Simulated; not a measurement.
# Li2Be2C: from a guess to a relaxed structure, part 3 of 3

The task: take a trial cell of Li2Be2C to zero force and stress.

DFT PBE, scalar-relativistic, plane waves, PAW. The steps go on from the part before.

## (5) Spin check on a coarse mesh

File input.yaml:

```yaml
crystal:
  lattice:
    - [-1.3468398257, 1.3468398257, 7.4154236961]
    - [1.3468398257, -1.3468398257, 7.4154236961]
    - [1.3468398257, 1.3468398257, -7.4154236961]
  atoms:
    - { symbol: Li, position: [0.5827456275, 0.5827456275, 0.0] }
    - { symbol: Li, position: [0.4172543725, 0.4172543725, 0.0] }
    - { symbol: Be, position: [0.75, 0.25, 0.5] }
    - { symbol: Be, position: [0.25, 0.75, 0.5] }
    - { symbol: C, position: [0.0, 0.0, 0.0], spin: 1.0 }
basis:
  ecutwfc: 420
kpoints:
  mp_grid: { grid: [8, 8, 8] }
hamiltonian:
  xc: pbe
scf:
  occupations: { method: gaussian, width: 0.1 }
  lower_state_search: "off"
output:
  forces: true
  stress: true
  eigenvalues: true
  populations: true
magnetization:
  spin_polarized: true
```

Command:

```
dft run input.yaml --threads 1 --pin off --max-ram 2048MiB --backend cpu --events-out ev --progress --plain --runs-dir out
```

The program printed (excerpt; [...] marks lines left out):

```text
[...]
SCF converged after 20 iterations
Magnetization: -0.0000 μB (7.0000 up, 7.0000 down)
Absolute magnetization: 0.0000 μB (∫|ρ↑−ρ↓|, with the PAW one-centre terms)
Spin contamination: 0.0000 ħ² per cell (⟨S²⟩ above its minimum at these occupations)
[...]
--- Band table (eV; the first three rows and the last of 118) ---
  k-point 0 ↑: bands = ["-41.0227", "-40.9890", "-6.7441", "-4.0100", "-0.2008", "3.0215", "6.4276", "6.4276", "7.4783", "8.0156", "8.0156", "13.6325", "14.8933"]
[...]
--- Löwdin populations: 5 sites ---
  site symbol       q [e]    m [muB]
     0     Li      2.5425     0.0000
     1     Li      2.5425     0.0000
     2     Be      1.2053    -0.0000
     3     Be      1.2053    -0.0000
     4      C      5.0473    -0.0000
  spilling = 0.104074 (of n_electrons = 14.000000)
```

Wall time 9.3 s (1 thread of Arm Neoverse V2, shared host); peak memory 0.35 GiB.

Per atom:

| atom | Löwdin electrons |
| --- | --- |
| Li1 | 2.54 |
| Li2 | 2.54 |
| Be3 | 1.21 |
| Be4 | 1.21 |
| C5 | 5.05 |

The Löwdin counts miss 1.46 of the 14 electrons, which the atomic orbitals do not span, so they are no charges.

The same cell is solved with trial moments on C. The largest site moment that stays is 0.00 μB and the cell's total 0.00 μB. The workflow keeps spin only above 0.25 μB on a site, so the next run goes without spin.

## (6) Final relaxation

The end of the coarse run is made exact in the group found at a tolerance of 0.06 Å and reduced to its primitive cell.

File input.yaml:

```yaml
crystal:
  lattice:
    - [-1.3468398257, 1.3468398257, 7.4154236961]
    - [1.3468398257, -1.3468398257, 7.4154236961]
    - [1.3468398257, 1.3468398257, -7.4154236961]
  atoms:
    - { symbol: Li, position: [0.5827456275, 0.5827456275, 0.0] }
    - { symbol: Li, position: [0.4172543725, 0.4172543725, 0.0] }
    - { symbol: Be, position: [0.75, 0.25, 0.5] }
    - { symbol: Be, position: [0.25, 0.75, 0.5] }
    - { symbol: C, position: [0.0, 0.0, 0.0] }
basis:
  ecutwfc: 420
kpoints:
  mp_grid: { grid: [20, 20, 20] }
hamiltonian:
  xc: pbe
scf:
  occupations: { method: gaussian, width: 0.1 }
output:
  forces: true
  stress: true
  eigenvalues: true
  write_density: true
  write_potential: true
  elf: true
  volumetric_format: npy
relax:
  adjacent_minimum: "off"
  f_tol: 0.01
  max_steps: 80
  cell: { stress_tol: 0.05 }
```

Command:

```
dft run input.yaml --threads 1 --pin off --max-ram 2048MiB --backend cpu --events-out ev --progress --plain --runs-dir out
```

The program printed:

```text
Warning: RAYON_NUM_THREADS=1 ignored (pool sized by the plan → 1); use --threads N
basis.fft_grid_basis auto: the FFT boxes are laid along the combinations [[1, -1, 0], [0, 1, 0], [1, 0, 1]] of the cell's own vectors, 3.809, 7.656 and 2.694 Å long. The dense box has 27×54×20 points. Along the cell's own vectors, as sized, it would have 54×54×54, 5.40 times as many. Of the 16 symmetry operations that the crystal satisfies within crystal.symmetry.tolerance (time reversal apart; of a slab, those that keep its plane) the dense box along the cell's own vectors carries 16, and the one as laid loses 14 of those. basis.fft_grid_basis: typed keeps the cell's own vectors: state it where this run's energies or levels are differenced outside the engine with another run's, or held beside a run that keeps those vectors. Those combinations have planes normal to reciprocal vector 3, as the cell's own vectors have. Each planar average written beside output.write_density, output.write_potential has a row for each plane of the box: 20. The volumetric files lie along those combinations, not along the cell's own vectors: a cube or XSF file states them, and fields.json those of NumPy files.
[... 10 set-up lines as earlier in the session ...]
Crystal: 5 atoms, lattice volume = 53.806 Å³
Basis set: ecut = 420 eV, 1061 PW (Γ), FFT grids on a1−a2, a2, a1+a3, exchange–correlation on 54×108×40 points (8 copies of the dense FFT grid, shifted against one another)
Bands: 12, of which v1, the nominal top of the filled ones, is band 7 counted from 1 (6 counted from 0)
[... 1 set-up line as earlier in the session ...]
Space group: I4/mmm (ITA 139), of the structure as read, at distance tolerance 3.8e-5 Å
k-points: 641 of 8000
[... 10 set-up lines as earlier in the session ...]
SCF iter   1: F=—  HF=-841.788513 eV  |F-HF|=—  |Δ(HF+E_count)|=         —  Δρ=8.78e-3  dr2=2.38e-1  ethr=1.77e-3  ⟨swp⟩=5.2  Hψ=47598  notcnv=0
preconditioner: auto → none  [metal: Δε(μ)=0.004 eV  Ē_g=7.908 eV  σ=0.100 eV  W_gap=0.02  n_scr=4 (ndim 8)  ℏωp=16.0 eV  f_vac=0.000  D(μ)=1.06/eV (n_scr^D=4)  sad-step TF]
SCF iter   2: F=—  HF=-841.773922 eV  |F-HF|=—  |Δ(HF+E_count)|=   1.46e-2  Δρ=6.58e-3  dr2=1.47e-1  ethr=1.70e-3  ⟨swp⟩=1.0  Hψ=12820  notcnv=0
SCF iter   3: F=—  HF=-841.753059 eV  |F-HF|=—  |Δ(HF+E_count)|=   2.09e-2  Δρ=2.71e-3  dr2=5.16e-3  ethr=1.05e-3  ⟨swp⟩=2.0  Hψ=9668  notcnv=0  defer=1
SCF iter   4: F=—  HF=-841.752600 eV  |F-HF|=—  |Δ(HF+E_count)|=   4.59e-4  Δρ=2.64e-4  dr2=1.99e-5  ethr=3.69e-5  ⟨swp⟩=1.0  Hψ=12822  notcnv=0  defer=229
SCF iter   5: F=—  HF=-841.752551 eV  |F-HF|=—  |Δ(HF+E_count)|=   4.86e-5  Δρ=5.55e-5  dr2=9.92e-7  ethr=1.42e-7  ⟨swp⟩=2.2  Hψ=9201  notcnv=0  defer=229
SCF iter   6: F=-841.752552 eV  HF=-841.752552 eV  |F-HF|=4.00e-9  |Δ(HF+E_count)|=   6.28e-7  Δρ=9.20e-6  dr2=3.27e-8  ethr=7.14e-10  ⟨swp⟩=9.6  Hψ=47480  notcnv=0
SCF 1 converged in 6 iterations: F = -841.752552 eV  dr2 = 3.27e-8
relax step   1: F+E_penalty+E_count = -841.75255198 eV  Δ(F+E_penalty+E_count) = +0.000e0 eV  max|allowed force component| = 9.158e-3 eV/Å  Δτ_max = 0.0000 Å  P = +0.591 GPa  Ω = 53.806 Å³  (6 SCF iters, dr2 threshold 1.00e-7 eV, accepted)
Crystal: 5 atoms, lattice volume = 54.152 Å³
[... 2 set-up lines as earlier in the session ...]
iter 1 solved again at ethr=9.13e-6 eV; its pass at ethr=3.10e-3 eV (dr2=1.28e-3 eV) is discarded
SCF iter   1: F=—  HF=-841.753337 eV  |F-HF|=—  |Δ(HF+E_count)|=         —  Δρ=6.48e-4  dr2=1.27e-3  ethr=9.13e-6  ⟨swp⟩=1.0  Hψ=45506  notcnv=0
preconditioner: auto → none  [metal: Δε(μ)=0.003 eV  Ē_g=7.832 eV  σ=0.100 eV  W_gap=0.01  n_scr=4 (ndim 8)  ℏωp=16.0 eV  f_vac=0.000  D(μ)=0.86/eV (n_scr^D=4)]
SCF iter   2: F=—  HF=-841.753209 eV  |F-HF|=—  |Δ(HF+E_count)|=   1.28e-4  Δρ=4.03e-4  dr2=3.70e-4  ethr=9.10e-6  ⟨swp⟩=1.3  Hψ=7884  notcnv=0
SCF iter   3: F=—  HF=-841.753098 eV  |F-HF|=—  |Δ(HF+E_count)|=   1.11e-4  Δρ=9.45e-5  dr2=3.67e-6  ethr=2.64e-6  ⟨swp⟩=1.0  Hψ=7712  notcnv=0
iter 4 did not close the SCF: its close was put off for the readings that it lacked (scf_convergence_deferred on its scf_iter line)
SCF iter   4: F=-841.753098 eV  HF=-841.753098 eV  |F-HF|=7.94e-9  |Δ(HF+E_count)|=   3.27e-7  Δρ=6.61e-6  dr2=1.80e-8  ethr=2.62e-8  ⟨swp⟩=2.2  Hψ=10873  notcnv=0
iter 5 did not close the SCF: its close was put off for the readings that it lacked (scf_convergence_deferred on its scf_iter line)
SCF iter   5: F=-841.753098 eV  HF=-841.753098 eV  |F-HF|=1.04e-9  |Δ(HF+E_count)|=   1.03e-8  Δρ=1.93e-6  dr2=1.18e-9  ethr=1.28e-10  ⟨swp⟩=2.1  Hψ=11902  notcnv=0
SCF iter   6: F=-841.753098 eV  HF=-841.753098 eV  |F-HF|=1.58e-11  |Δ(HF+E_count)|=   1.20e-9  Δρ=1.63e-7  dr2=3.06e-11  ethr=8.44e-12  ⟨swp⟩=3.7  Hψ=30699  notcnv=0
SCF 2 converged in 6 iterations: F = -841.753098 eV  dr2 = 3.06e-11
relax step   2: F+E_penalty+E_count = -841.75309756 eV  Δ(F+E_penalty+E_count) = -5.456e-4 eV  max|allowed force component| = 1.385e-2 eV/Å  Δτ_max = 0.0034 Å  P = +0.264 GPa  Ω = 54.152 Å³  energy of the carried Pulay correction = -2.128e-4 eV  (6 SCF iters, dr2 threshold 5.00e-7 eV, accepted)
Crystal: 5 atoms, lattice volume = 54.347 Å³
iter 1 solved again at ethr=1.35e-6 eV; its pass at ethr=3.10e-3 eV (dr2=1.89e-4 eV) is discarded
SCF iter   1: F=—  HF=-841.753310 eV  |F-HF|=—  |Δ(HF+E_count)|=         —  Δρ=4.12e-4  dr2=1.90e-4  ethr=1.35e-6  ⟨swp⟩=1.0  Hψ=45295  notcnv=0
preconditioner: auto → none  [metal: Δε(μ)=0.000 eV  Ē_g=7.804 eV  σ=0.100 eV  W_gap=0.00  n_scr=4 (ndim 8)  ℏωp=15.9 eV  f_vac=0.000  D(μ)=0.87/eV (n_scr^D=4)]
SCF iter   2: F=—  HF=-841.753199 eV  |F-HF|=—  |Δ(HF+E_count)|=   1.11e-4  Δρ=1.05e-4  dr2=1.18e-5  ethr=1.35e-6  ⟨swp⟩=1.8  Hψ=9772  notcnv=0
SCF iter   3: F=—  HF=-841.753194 eV  |F-HF|=—  |Δ(HF+E_count)|=   4.34e-6  Δρ=2.68e-5  dr2=2.17e-6  ethr=8.46e-8  ⟨swp⟩=2.2  Hψ=10043  notcnv=0
iter 4 did not close the SCF: its close was put off for the readings that it lacked (scf_convergence_deferred on its scf_iter line)
SCF iter   4: F=-841.753194 eV  HF=-841.753194 eV  |F-HF|=2.21e-8  |Δ(HF+E_count)|=   3.08e-7  Δρ=1.44e-5  dr2=4.26e-8  ethr=1.55e-8  ⟨swp⟩=1.0  Hψ=7705  notcnv=0
iter 5 did not close the SCF: its close was put off for the readings that it lacked (scf_convergence_deferred on its scf_iter line)
SCF iter   5: F=-841.753194 eV  HF=-841.753194 eV  |F-HF|=3.49e-11  |Δ(HF+E_count)|=   1.41e-8  Δρ=1.21e-6  dr2=5.61e-10  ethr=3.05e-10  ⟨swp⟩=2.3  Hψ=12287  notcnv=0
SCF iter   6: F=-841.753194 eV  HF=-841.753194 eV  |F-HF|=4.55e-13  |Δ(HF+E_count)|=  1.74e-10  Δρ=1.45e-7  dr2=5.66e-12  ethr=4.01e-12  ⟨swp⟩=3.1  Hψ=30760  notcnv=0
SCF 3 converged in 6 iterations: F = -841.753194 eV  dr2 = 5.66e-12
relax step   3: F+E_penalty+E_count = -841.75319391 eV  Δ(F+E_penalty+E_count) = -9.636e-5 eV  max|allowed force component| = 4.299e-3 eV/Å  Δτ_max = 0.0025 Å  P = -0.009 GPa  Ω = 54.347 Å³  energy of the carried Pulay correction = -3.261e-4 eV  (6 SCF iters, dr2 threshold 2.91e-7 eV, accepted)
Initial wavefunctions: pseudopotential atomic-orbital guess (no wavefunctions were taken with the density)
iter 1 solved again at ethr=2.17e-6 eV; its pass at ethr=3.10e-3 eV (dr2=3.04e-4 eV) is discarded
SCF iter   1: F=—  HF=-841.753597 eV  |F-HF|=—  |Δ(HF+E_count)|=         —  Δρ=3.62e-5  dr2=7.73e-8  ethr=2.17e-6  ⟨swp⟩=2.0  Hψ=62764  notcnv=0
eigensolver tolerance schedule: the retry pair's looser diagonalisation over-reported the residual by 3939.31 of it (diagonalisation noise at an unbounded share of the residual, at the tolerance the schedule requests for it); recorded, not acted on — ethr = c·dr2/N_el stays at c = 1.0e-1
preconditioner: auto → none  [metal: Δε(μ)=0.002 eV  Ē_g=7.807 eV  σ=0.100 eV  W_gap=0.01  n_scr=4 (ndim 8)  ℏωp=15.9 eV  f_vac=0.000  D(μ)=0.87/eV (n_scr^D=4)]
SCF iter   2: F=—  HF=-841.753540 eV  |F-HF|=—  |Δ(HF+E_count)|=   5.68e-5  Δρ=1.78e-5  dr2=1.24e-8  ethr=5.52e-10  ⟨swp⟩=2.2  Hψ=12324  notcnv=0
SCF iter   3: F=—  HF=-841.753541 eV  |F-HF|=—  |Δ(HF+E_count)|=   9.13e-7  Δρ=5.65e-6  dr2=5.52e-9  ethr=8.84e-11  ⟨swp⟩=2.0  Hψ=10835  notcnv=0
SCF iter   4: F=—  HF=-841.753541 eV  |F-HF|=—  |Δ(HF+E_count)|=   9.30e-8  Δρ=1.16e-6  dr2=6.31e-10  ethr=3.94e-11  ⟨swp⟩=2.0  Hψ=10121  notcnv=0
iter 5 did not close the SCF: its close was put off for the readings that it lacked (scf_convergence_deferred on its scf_iter line)
SCF iter   5: F=-841.753541 eV  HF=-841.753541 eV  |F-HF|=1.13e-10  |Δ(HF+E_count)|=   2.91e-9  Δρ=2.59e-7  dr2=2.32e-11  ethr=4.51e-12  ⟨swp⟩=1.0  Hψ=7692  notcnv=0
SCF iter   6: F=-841.753541 eV  HF=-841.753541 eV  |F-HF|=4.55e-13  |Δ(HF+E_count)|=  1.30e-10  Δρ=3.24e-8  dr2=1.20e-13  ethr=1.00e-12  ⟨swp⟩=3.2  Hψ=26530  notcnv=0
SCF 4 converged in 6 iterations: F = -841.753541 eV  dr2 = 1.20e-13
relax step   4: F+E_penalty+E_count = -841.75354117 eV  Δ(F+E_penalty+E_count) = -3.473e-4 eV  max|allowed force component| = 4.294e-3 eV/Å  Δτ_max = 0.0000 Å  P = +0.001 GPa  Ω = 54.347 Å³  stress off target by 1.54e-2 GPa  SCF on the basis re-selected at this cell (its energy is not comparable with the rows above)  (6 SCF iters)
basis re-selected at this cell: Δ(F+E_penalty+E_count) = -3.473e-4 eV, ΔP = +0.010 GPa vs the last step (what re-selecting the basis moved, of the pressure what is left beyond the Pulay correction that the steps carried, after the strain that the cell walked since its last selection, with what the two solves' SCF thresholds leave and, on support functions, any second-order correction that the steps lacked; it is no measure of the basis error at this ecutwfc). This SCF's stress stands 1.54e-2 GPa from its target on what of the cell is left free (relax.cell.stress_tol is 5.00e-2 GPa) and its largest allowed force component is 4.29e-3 eV/Å (relax.f_tol is 1.00e-2 eV/Å): within both
SCF converged after 6 iterations
Free energy (F): -841.753541 eV
Harris-Foulkes:  -841.753541 eV  (|F-HF|=4.55e-13)
Internal energy: -841.749196 eV  (E = F + TS)
E sigma→0 (E₀):  -841.751369 eV
Entropy (-TS):   -0.004345 eV (-0.869 meV/atom)
Fermi energy:    3.727107 eV
--- Per-component energies (eV) ---
  E_band       = -166.409186
  E_kinetic    = 163.405523
  E_local      = -404.616334  (includes V_loc(G=0)·N_el)
  E_nonlocal   = -27.983304
  E_hartree    = 130.126294
  E_xc         = -105.515664
  E_vxc        = -124.015939  (∫ρ·V_xc dr)
  E_paw        = -259.392371  (= ΣΔE_a)
  E_vpaw       = -33.451728  (= ΣTr[D̂ρ^β])
  E_aug_tail   = 0.000006  (compensation charges beyond the density's cutoff)
  E_ewald      = -337.773347
  E_smearing   = -0.004345  (= −TS)
  E_closure    = 0.000000  (closes the sum)
  Σ components = -841.753541   (vs F -841.753541, Δ=0.00e0)
--- Forces (eV/Å), atoms counted from 1 ---
  atom   1  Li     0.00000000     0.00000000    -0.00429377
  atom   2  Li    -0.00000000     0.00000000     0.00429377
  atom   3  Be    -0.00000000    -0.00000000    -0.00000000
  atom   4  Be     0.00000000    -0.00000000     0.00000000
  atom   5  C      0.00000000    -0.00000000    -0.00000000
  max |Σ_I F_I| component: 3.90e-18 eV/Å
--- Stress (GPa, compression-positive) ---
        0.009210       0.000000      -0.000000
        0.000000       0.009210       0.000000
       -0.000000       0.000000      -0.015371
  P = ⅓ Tr σ = 0.0010 GPa (0.010 kbar)
--- Band table (eV; the first three rows and the last of 641) ---
  k-point 0: bands = ["-41.1457", "-41.1131", "-6.7880", "-3.9863", "-0.2210", "2.9665", "6.3265", "6.3265", "7.3820", "7.9948", "7.9948", "13.4921"]
  k-point 1: bands = ["-41.1444", "-41.1119", "-6.7257", "-3.9156", "-0.1392", "3.0147", "6.1314", "6.1599", "7.4651", "7.5413", "7.9817", "13.5499"]
  k-point 2: bands = ["-41.1406", "-41.1084", "-6.5397", "-3.7044", "0.1041", "3.1625", "5.6117", "5.7421", "6.5172", "7.6726", "7.9371", "13.7073"]
  k-point 640: bands = ["-41.1457", "-41.1131", "-6.7801", "-4.0538", "0.3531", "1.9197", "6.3198", "6.3198", "8.0082", "8.0082", "9.2738", "11.3006"]
--- Relaxed structure (3 steps of the walk, 3 accepted, 1 SCFs on fresh bases) ---
  F+E_penalty+E_count = -841.75354117 eV   max|allowed force component| = 4.294e-3 eV/Å   (the final SCF, on the basis selected at the relaxed cell)
  cell:  # Å, volume = 54.3475 Å³
    - [-1.35129332262881, 1.35129332262881, 7.440811592676265]
    - [1.35129332262881, -1.35129332262881, 7.440811592676265]
    - [1.35129332262881, 1.35129332262881, -7.440811592676265]
  atoms:
    - { symbol: Li, position: [0.5826847220996512, 0.5826847220996512, 1.8902462770797418e-34] }
    - { symbol: Li, position: [0.41731527790034906, 0.41731527790034906, 2.2228905302618686e-34] }
    - { symbol: Be, position: [0.75, 0.25000000000000006, 0.5] }
    - { symbol: Be, position: [0.25000000000000006, 0.75, 0.5] }
    - { symbol: C, position: [-2.924181319688366e-20, -2.9241813196883543e-20, 1.4835857086890398e-34] }
```

Wall time 1.8 min (1 thread of Arm Neoverse V2, shared host); peak memory 0.7 GiB.

Step by step:

```
step  energy from step 1 (eV/cell)  largest force component (eV/Å)  pressure (GPa)  volume (Å³)
   1                        0.0000                          0.0092            0.59        53.81
   2                       -0.0005                          0.0139            0.26        54.15
   3                       -0.0006                          0.0043           -0.01        54.35
   4                       -0.0010                          0.0043            0.00        54.35
```

Step 1 is the start. Step 4 repeats the geometry before it on a plane-wave basis chosen anew for that cell, so its energy need not be comparable with the rows above.

Lengths and angles in the start's conventional setting:

|  | before | after | change |
| --- | --- | --- | --- |
| a (Å) | 2.694 | 2.703 | +0.3 % |
| b (Å) | 2.694 | 2.703 | +0.3 % |
| c (Å) | 14.831 | 14.882 | +0.3 % |
| volume (Å³/atom) | 10.76 | 10.87 | +1.0 % |
| shortest distance (Å) | 1.905 | 1.911 | +0.3 % |
| space group (0.01 Å) | I4/mmm | I4/mmm | same |

The run keeps the 16 symmetry operations of the start, so it could not have lowered the symmetry.

Axes a, b and c in the maps are those of this run's conventional cell (a, b, c = 2.703, 2.703, 14.882 Å).

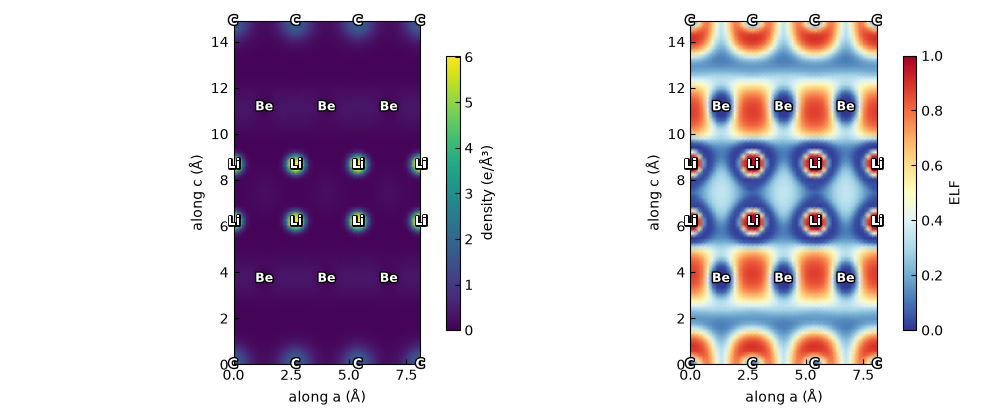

Density (left) and ELF (right) in a lattice plane of the grid's cell (edges 2.70 and 14.88 Å, at 0.000 of the third edge), which holds Li and Be and C. Only atoms in the plane are labelled; the density scale stops at 6.03 e/Å³. Both are smooth fields of the valence electrons: close to the nuclei they are not physical.

Outside the cores ELF peaks at 0.90 beside C, off the lines to its neighbours, 0.8 Å from C; 0.88 on the Be–Be line, 1.4 Å from Be; 0.88 between the atoms, 1.4 Å from Be.

## (7) Results

This closing draws on all 3 parts. Changes of volume or cell count from the first structure of part 1.

```
                              quantity                                                                       value
symmetry at the end (tolerance 0.05 Å)                                                space group I4/mmm (No. 139)
                     conventional cell  a = 2.703 Å, b = 2.703 Å, c = 14.882 Å, α = 90.00°, β = 90.00°, γ = 90.00°
                                volume                                                               10.87 Å³/atom
              energy over the elements                                                               +0.82 eV/atom
                       gap on the mesh                                                                none (metal)
```

What this shows: The space group I4/mmm (No. 139) is kept, and the volume per atom grows by 20.1 % from the first guess. The formation energy is positive, so the separate elements lie lower. No finished test with a distortion of lower symmetry is shown, so the end may be a saddle point. Other magnetic orders were not searched.
